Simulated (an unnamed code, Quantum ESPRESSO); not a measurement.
# KCl (Pm-3m): third-order response, part 2 of 3

Which lines does KCl (Pm-3m) show in Raman and infrared spectra?

Quantum ESPRESSO 8.0 development, patched; DFT LDA, scalar-relativistic, plane waves, PseudoDojo norm-conserving pseudopotentials.

So far. Step 2 (A probe with smearing): A gap of 4.4 eV opens on this mesh, so the crystal is taken as an insulator; the start stands at -3.2 GPa. Step 4 (Self-consistent run for the response): The cell stands at -0.0060 GPa, close enough for phonons. The relaxed cell has a = 3.635 Å (conventional setting).

### Step 5. Linear response at Γ

At q = 0 one unit cell holds all displacements; symmetry groups them into irreducible representations that are solved one by one. The response to a field gives ε∞ and the Born charges, which polar modes need. Third-order response adds the Raman tensors.

Contents of ph.in:

```
phonons
&inputph
   prefix = 'x'
   outdir = './tmp'
   fildyn = 'g.dyn'
   tr2_ph = 1.0d-18
   epsil = .true.
   lraman = .true.
   elop = .true.
/
0.000000000000 0.000000000000 0.000000000000
```

Run with:

```sh
> OMP_NUM_THREADS=1 mpirun -n 2 ph.x -nk 2 -in ph.in > ph.out
```

The program printed:

```text
[banners, grids, parts of the stress and lines that vanish by symmetry left out]
[banner, memory and clock lines left out]
Program PHONON v.8.0dev

     Dynamical matrices for q-points given in input
     (   1q-points):
       N         xq(1)         xq(2)         xq(3)
       1   0.000000000   0.000000000   0.000000000

     ./tmp/x.save/

     IMPORTANT: XC functional enforced from input :
     Exchange-correlation= PW
                           (   1   4   0   0   0   0   0)
     Any further DFT definition will be discarded
     Please, verify this is what you really want

     G-vector sticks info

     Reading collected, re-writing distributed wavefunctions in ./tmp/

     Number and degeneracy of irreps per q-point
       N         xq(1)         xq(2)         xq(3)   N irreps
       1   0.000000000   0.000000000   0.000000000       2
        3   3

     Calculation of q =    0.0000000   0.0000000   0.0000000

     phonons

     bravais-lattice index     =            0
     lattice parameter (alat)  =       6.8699  a.u.
     unit-cell volume          =     324.2356 (a.u.)^3
     number of atoms/cell      =            2
     number of atomic types    =            2
     kinetic-energy cut-off    =      72.0000  Ry
     charge density cut-off    =     288.0000  Ry
     convergence threshold     =      1.0E-18
     beta                      =       0.7000
     number of iterations used =            4
     Exchange-correlation= PW
                           (   1   4   0   0   0   0   0)

     celldm(1)=    6.86995  celldm(2)=    0.00000  celldm(3)=    0.00000
     celldm(4)=    0.00000  celldm(5)=    0.00000  celldm(6)=    0.00000

     crystal axes: (cart. coord. in units of alat)
               a(1) = (  1.0000  0.0000  0.0000 )
               a(2) = (  0.0000  1.0000  0.0000 )
               a(3) = (  0.0000  0.0000  1.0000 )

     reciprocal axes: (cart. coord. in units 2 pi/alat)
               b(1) = (  1.0000  0.0000  0.0000 )
               b(2) = (  0.0000  1.0000  0.0000 )
               b(3) = (  0.0000  0.0000  1.0000 )

     Atoms inside the unit cell:

     Cartesian axes

     site n.  atom      mass           positions (alat units)
        1  K      39.0983   tau(    1) = (    0.00000    0.00000    0.00000  )
        2  Cl     35.4500   tau(    2) = (    0.50000    0.50000    0.50000  )

     Computing dynamical matrix for
                    q = (   0.0000000   0.0000000   0.0000000 )

     49 Sym.Ops. (with q -> -q+G )

     G cutoff =  344.3022  (  26865 G-vectors)     FFT grid: ( 40, 40, 40)
     number of k points=    20
                       cart. coord. in units 2pi/alat
        k(    1) = (   0.0000000   0.0000000   0.0000000), wk =   0.0092593
        k(    2) = (   0.0000000   0.0000000   0.1666667), wk =   0.0555556
        k(    3) = (   0.0000000   0.0000000   0.3333333), wk =   0.0555556
        [... further k-points left out ...]

     PseudoPot. # 1 for K  read from file:
     ./pseudo/K.upf
     Pseudo is Norm-conserving + core correction, Zval =  9.0

     PseudoPot. # 2 for Cl read from file:
     ./pseudo/Cl.upf
     Pseudo is Norm-conserving + core correction, Zval =  7.0

     Mode symmetry, O_h (m-3m)  point group:

     Electric field:
     Dielectric constant
     Born effective charges as d Force / d E
     Raman tensor
     Electro-optic tensor

     Atomic displacements:
     There are    2 irreducible representations

     Representation     1      3 modes -  To be done

     Representation     2      3 modes -  To be done

     Alpha used in Ewald sum =   2.8000

     Electric Fields Calculation

     The passes end when |ddv_scf|^2 is under  8.7E-20 (on this mesh; tr2_ph alone asks  1.0E-18)

      iter #   1   av.it.:   6.5
      thresh= 1.000E-02 alpha_mix =  0.700 |ddv_scf|^2 =  1.350E-07

      [... iterations left out ...]
      iter #   8   av.it.:  11.2
      thresh= 8.885E-10 alpha_mix =  0.700 |ddv_scf|^2 =  3.246E-20

     End of electric fields calculation

          Dielectric constant in cartesian axis

          (       2.832954848       0.000000000       0.000000000 )
          (       0.000000000       2.832954848       0.000000000 )
          (       0.000000000       0.000000000       2.832954848 )

          Effective charges (d Force / dE) in cartesian axis without acoustic sum rule applied (asr)

           atom    1  K     Mean Z*:        1.18528
      Ex  (        1.18528        0.00000        0.00000 )
      Ey  (        0.00000        1.18528        0.00000 )
      Ez  (        0.00000        0.00000        1.18528 )
           atom    2  Cl    Mean Z*:       -1.18783
      Ex  (       -1.18783        0.00000        0.00000 )
      Ey  (        0.00000       -1.18783        0.00000 )
      Ez  (        0.00000        0.00000       -1.18783 )

          Effective charges Sum: Mean:       -0.00255
             -0.00255        0.00000        0.00000
              0.00000       -0.00255        0.00000
              0.00000        0.00000       -0.00255

          Effective charges (d Force / dE) in cartesian axis with asr applied:
           atom    1  K     Mean Z*:        1.18656
      E*x (        1.18656        0.00000        0.00000 )
      E*y (        0.00000        1.18656        0.00000 )
      E*z (        0.00000        0.00000        1.18656 )
           atom    2  Cl    Mean Z*:       -1.18656
      E*x (       -1.18656        0.00000        0.00000 )
      E*y (        0.00000       -1.18656        0.00000 )
      E*z (        0.00000        0.00000       -1.18656 )

     Calling punch_plot_e
     Writing on file  drho

     Computing Pc [DH,Drho] |psi>

     Derivative coefficient:  0.001000    Threshold: 1.00E-12
     Message from routine dhdrhopsi:
     some bands at k + dk did not converge to eth_ns: the Raman tensors may be inaccurate, compare with a run at another eth_ns or dek
     Non-scf  u_k: avg # of iterations = 21.4
     Non-scf Du_k: avg # of iterations = 28.1

          Dielectric constant from finite-differences

          (       2.832942168       0.000000000       0.000000000 )
          (       0.000000000       2.832942168       0.000000000 )
          (       0.000000000       0.000000000       2.832942168 )

              Electro-optic tensor is defined as
            the derivative of the dielectric tensor
              with respect to one electric field
                 units are Rydberg a.u.

            to obtain the static chi^2 multiply by 1/2

            to convert to pm/Volt multiply per 2.7502

          Electro-optic tensor in cartesian axis:

          (       0.000000000       0.000000000       0.000000000 )
          (       0.000000000       0.000000000       0.000000000 )
          (       0.000000000       0.000000000       0.000000000 )

          (       0.000000000       0.000000000       0.000000000 )
          (       0.000000000       0.000000000       0.000000000 )
          (      -0.000000000       0.000000000       0.000000000 )

          (       0.000000000       0.000000000       0.000000000 )
          (       0.000000000       0.000000000       0.000000000 )
          (       0.000000000       0.000000000       0.000000000 )

          Electro-optic tensor: contribution #   1

          (       0.000000000       0.000000000       0.000000000 )
          (       0.000000000       0.000000000       0.000000000 )
          (       0.000000000       0.000000000       0.000000000 )

          (       0.000000000       0.000000000       0.000000000 )
          (       0.000000000       0.000000000       0.000000000 )
          (       0.000000000       0.000000000       0.000000000 )

          (       0.000000000       0.000000000       0.000000000 )
          (       0.000000000       0.000000000       0.000000000 )
          (       0.000000000       0.000000000       0.000000000 )

          Electro-optic tensor: contribution #   2

          (       0.000000000       0.000000000       0.000000000 )
          (       0.000000000       0.000000000       0.000000000 )
          (       0.000000000       0.000000000       0.000000000 )

          (       0.000000000       0.000000000      -0.000000000 )
          (       0.000000000       0.000000000       0.000000000 )
          (      -0.000000000       0.000000000       0.000000000 )

          (       0.000000000       0.000000000       0.000000000 )
          (       0.000000000       0.000000000       0.000000000 )
          (       0.000000000       0.000000000       0.000000000 )

     Computing Second order response

      iter #   1   av.it.:   7.3
      thresh= 1.000E-02 alpha_mix =  0.700 |ddv_scf|^2 =  2.230E-07

      [... iterations left out ...]
      iter #   9   av.it.:  10.8
      thresh= 1.106E-10 alpha_mix =  0.700 |ddv_scf|^2 =  1.141E-20

          Raman tensor (au^-1) in cartesian axis

           atom      1
          (       0.000000000       0.000000000       0.000000000 )
          (       0.000000000       0.000000000       0.000000000 )
          (       0.000000000       0.000000000       0.000000000 )

          (       0.000000000       0.000000000       0.000000000 )
          (       0.000000000       0.000000000       0.000000000 )
          (       0.000000000       0.000000000       0.000000000 )

          (       0.000000000       0.000000000       0.000000000 )
          (       0.000000000       0.000000000       0.000000000 )
          (       0.000000000       0.000000000       0.000000000 )

           atom      2
          (       0.000000000       0.000000000       0.000000000 )
          (       0.000000000       0.000000000       0.000000000 )
          (       0.000000000       0.000000000       0.000000000 )

          (       0.000000000       0.000000000       0.000000000 )
          (       0.000000000       0.000000000       0.000000000 )
          (       0.000000000       0.000000000       0.000000000 )

          (       0.000000000       0.000000000       0.000000000 )
          (       0.000000000       0.000000000       0.000000000 )
          (       0.000000000       0.000000000       0.000000000 )

     Raman tensor (A^2)

     atom #    1    pol.  1
      0.000000000000E+00      0.000000000000E+00      0.000000000000E+00
      0.000000000000E+00      0.000000000000E+00      0.000000000000E+00
      0.000000000000E+00      0.000000000000E+00      0.000000000000E+00
     atom #    1    pol.  2
      0.000000000000E+00      0.000000000000E+00      0.127500569006E-21
      0.000000000000E+00      0.000000000000E+00      0.000000000000E+00
[...]
atom #    1    pol.  3
[...]
atom #    2    pol.  1
[...]
atom #    2    pol.  2
[...]
atom #    2    pol.  3
[...]
0.000000000000E+00      0.000000000000E+00      0.000000000000E+00

     Representation #   1 modes #   1   2   3

     Self-consistent Calculation

     The passes end when |ddv_scf|^2 is under  8.7E-20 (on this mesh; tr2_ph alone asks  1.0E-18)

      iter #   1   av.it.:   6.0
      thresh= 1.000E-02 alpha_mix =  0.700 |ddv_scf|^2 =  3.870E-07

      [... iterations left out ...]
      iter #   8   av.it.:  11.2
      thresh= 1.023E-09 alpha_mix =  0.700 |ddv_scf|^2 =  8.671E-20

     End of self-consistent calculation

     Convergence has been achieved

     Representation #   2 modes #   4   5   6

     Self-consistent Calculation

     The passes end when |ddv_scf|^2 is under  8.7E-20 (on this mesh; tr2_ph alone asks  1.0E-18)

      iter #   1   av.it.:   6.8
      thresh= 1.000E-02 alpha_mix =  0.700 |ddv_scf|^2 =  8.829E-07

      [... iterations left out ...]
      iter #   8   av.it.:  11.2
      thresh= 9.557E-10 alpha_mix =  0.700 |ddv_scf|^2 =  2.682E-20

     End of self-consistent calculation

     Convergence has been achieved

     Number of q in the star =    1
     List of q in the star:
          1   0.000000000   0.000000000   0.000000000

          Dielectric constant in cartesian axis

          (       2.832954848       0.000000000       0.000000000 )
          (       0.000000000       2.832954848       0.000000000 )
          (       0.000000000       0.000000000       2.832954848 )

          Effective charges (d Force / dE) in cartesian axis without acoustic sum rule applied (asr)

           atom    1  K     Mean Z*:        1.18528
      Ex  (        1.18528        0.00000        0.00000 )
      Ey  (        0.00000        1.18528        0.00000 )
      Ez  (        0.00000        0.00000        1.18528 )
           atom    2  Cl    Mean Z*:       -1.18783
      Ex  (       -1.18783        0.00000        0.00000 )
      Ey  (        0.00000       -1.18783        0.00000 )
      Ez  (        0.00000        0.00000       -1.18783 )

          Effective charges Sum: Mean:       -0.00255
             -0.00255        0.00000        0.00000
              0.00000       -0.00255        0.00000
              0.00000        0.00000       -0.00255

          Effective charges (d Force / dE) in cartesian axis with asr applied:
           atom    1  K     Mean Z*:        1.18656
      E*x (        1.18656        0.00000        0.00000 )
      E*y (        0.00000        1.18656        0.00000 )
      E*z (        0.00000        0.00000        1.18656 )
           atom    2  Cl    Mean Z*:       -1.18656
      E*x (       -1.18656        0.00000        0.00000 )
      E*y (        0.00000       -1.18656        0.00000 )
      E*z (        0.00000        0.00000       -1.18656 )

     Diagonalizing the dynamical matrix

     q = (    0.000000000   0.000000000   0.000000000 )

 **************************************************************************
     freq (    1) =      -0.031090 [THz] =      -1.037040 [cm-1]
     freq (    2) =      -0.031090 [THz] =      -1.037040 [cm-1]
     freq (    3) =      -0.031090 [THz] =      -1.037040 [cm-1]
     freq (    4) =       4.084711 [THz] =     136.251284 [cm-1]
     freq (    5) =       4.084711 [THz] =     136.251284 [cm-1]
     freq (    6) =       4.084711 [THz] =     136.251284 [cm-1]
 **************************************************************************

     Mode symmetry, O_h (m-3m)  point group:

     freq (   1-   3) =         -1.0  [cm-1]   --> T_1u G_15  G_4- I
     freq (   4-   6) =        136.3  [cm-1]   --> T_1u G_15  G_4- I
```

Read from the output:

| Item | Value |
| --- | --- |
| miss of the charge sum rule | 0.002550 e |
| largest acoustic frequency at the zone centre before the sum rule | -1.04 cm⁻¹ |
| highest optical zone-centre mode (no LO-TO term) | 136.2 cm⁻¹ |
| lowest optical zone-centre mode | 136.2 cm⁻¹ |
| mean high-frequency dielectric constant | 2.833 |
| largest Born charge in size (third of the trace) | 1.188 e |

Born charge (rows field, columns displacement), before the sum rule (e), principal values of the symmetric part by kind of site:

| atom | atoms with these values | low | middle | high | mean |
| --- | --- | --- | --- | --- | --- |
| K1 | 1 | 1.19 | 1.19 | 1.19 | 1.19 |
| Cl2 | 1 | -1.19 | -1.19 | -1.19 | -1.19 |

In full for K1:

```
1.19 0.00 0.00
0.00 1.19 0.00
0.00 0.00 1.19
```

High-frequency dielectric tensor:

```
2.83 0.00 0.00
0.00 2.83 0.00
0.00 0.00 2.83
```

The acoustic modes at Γ come out as far as 1.0 cm⁻¹ from zero, where they should vanish, a small numerical error; the Born charges miss their sum rule by 0.0026 e, which is good.

### Step 6. Modes with the sum rule

A rigid shift of the crystal must cost nothing, but grids and finite bases break this; the acoustic sum rule is imposed before the matrix is diagonalised again. With Born charges the intensities follow, and the static dielectric tensor.

Contents of dynmat.in:

```
&input
   fildyn = 'g.dyn'
   asr = 'simple'
   fileig = 'dynmat.eig'
   lperm = .true.
/
```

Run with:

```sh
> dynmat.x -in dynmat.in > dynmat.out
```

The program printed:

```text
[banner, memory and clock lines left out]
Program DYNMAT v.8.0dev

     Reading Dynamical Matrix from file g.dyn
     ...Force constants read
     ...epsilon and Z* read
     ...Raman cross sections read
     A direction for q was not specified:TO-LO splitting will be absent

     Polarizability (A^3 units)
     multiply by 0.620738 for Clausius-Mossotti correction (not under assume_isolated = 'mt')
         7.008191    0.000000    0.000000
         0.000000    7.008191    0.000000
         0.000000    0.000000    7.008191

     IR activities are in (D/A)^2/amu units

# mode   [cm-1]    [THz]      IR
    1     -0.00   -0.0000    0.0000
    2     -0.00   -0.0000    0.0000
    3      0.00    0.0000    0.0000
    4    136.26    4.0848    1.7471
    5    136.26    4.0848    1.7471
    6    136.26    4.0848    1.7471

Electronic dielectric permittivity tensor (relative, adimensional)
         2.832955    0.000000    0.000000
         0.000000    2.832955    0.000000
         0.000000    0.000000    2.832955

 ... with zone-center polar mode contributions
         7.010171   -0.000000    0.000000
        -0.000000    7.010171   -0.000000
         0.000000   -0.000000    7.010171
```

This step gave:

```yaml
highest_optical_zone_centre_mode_no_lo_to_term: 136.3 cm⁻¹
lowest_optical_zone_centre_mode: 136.3 cm⁻¹
mean_static_dielectric_constant: 7.010
```

Unit eigenvectors of the mass-weighted matrix after the sum rule; no LO-TO term. Modes at Γ, with each element's share of the kinetic energy:

| mode | frequency (cm⁻¹) | symmetry | K % | Cl % |
| --- | --- | --- | --- | --- |
| 1 | 0.0 | acoustic | 52 | 48 |
| 2 | 0.0 | acoustic | 52 | 48 |
| 3 | 0.0 | acoustic | 52 | 48 |
| 4 | 136.3 | T1u | 48 | 52 |
| 5 | 136.3 | T1u | 48 | 52 |
| 6 | 136.3 | T1u | 48 | 52 |

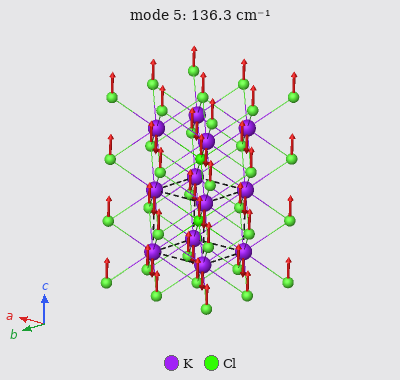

Displacement patterns of mode 5 at Γ; arrows are exaggerated. 1×1×2 cells are drawn. Some periodic images of atoms are drawn too.

Degenerate modes summed, no LO-TO term. Lines of the infrared spectrum (strongest = 100):

| position (cm⁻¹) | lines merged | label | IR intensity, relative |
| --- | --- | --- | --- |
| 136 | 3 | T1u | 100 |

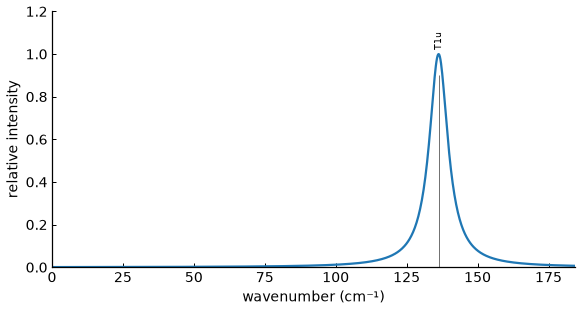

The infrared spectrum, broadened with Lorentzians of width 8 cm⁻¹; bars mark the lines.

Static dielectric tensor (ions relaxed, fixed cell):

```
7.01 0.00 0.00
0.00 7.01 0.00
0.00 0.00 7.01
```

The rule moves no optical mode by more than 0.1 cm⁻¹.

### Step 7. Sum rules set otherwise (asr no)

Without the rule the raw error of the acoustic modes shows.

Contents of dynmat.in:

```
&input
   fildyn = 'g.dyn'
   asr = 'no'
   fileig = 'dynmat.eig'
   lperm = .true.
/
```

Run with:

```sh
> dynmat.x -in dynmat.in > dynmat.out
```

The program printed:

```text
[banner, memory and clock lines left out]
Program DYNMAT v.8.0dev

     Reading Dynamical Matrix from file g.dyn
     ...Force constants read
     ...epsilon and Z* read
     ...Raman cross sections read
     A direction for q was not specified:TO-LO splitting will be absent

     Polarizability (A^3 units)
     multiply by 0.620738 for Clausius-Mossotti correction (not under assume_isolated = 'mt')
         7.008191    0.000000    0.000000
         0.000000    7.008191    0.000000
         0.000000    0.000000    7.008191

     IR activities are in (D/A)^2/amu units

# mode   [cm-1]    [THz]      IR
    1     -1.04   -0.0311    0.0000
    2     -1.04   -0.0311    0.0000
    3     -1.04   -0.0311    0.0000
    4    136.25    4.0847    1.7472
    5    136.25    4.0847    1.7472
    6    136.25    4.0847    1.7472

Electronic dielectric permittivity tensor (relative, adimensional)
         2.832955    0.000000    0.000000
         0.000000    2.832955    0.000000
         0.000000    0.000000    2.832955

 ... with zone-center polar mode contributions
         7.010891    0.000000    0.000000
         0.000000    7.010891    0.000000
         0.000000    0.000000    7.010891
```

Read from the output:

```
highest optical zone-centre mode (no LO-TO term) : 136.2 cm⁻¹
lowest optical zone-centre mode                  : 136.2 cm⁻¹
mean static dielectric constant                  : 7.011
```

Zone-centre frequencies as printed; negative means imaginary. Modes:

| mode | frequency (cm⁻¹) |
| --- | --- |
| 1 | -1.04 |
| 2 | -1.04 |
| 3 | -1.04 |
| 4 | 136.2 |
| 5 | 136.2 |
| 6 | 136.2 |

Against the first rule no mode moves by more than 1.1 cm⁻¹.

(Part 2 of 3 ends here.)

[Host names and launcher messages were left out of these logs when they were recorded.]

[Logs are printed without paths, hosts, clocks, repeated set-up lines and the standing remarks that a program may print on its own settings, such as how far it seeks lower states.]

[Hosts, paths, dates, database ids (printed as entryN), source tags and the programs' standing remarks are cut or masked in the printed files.]
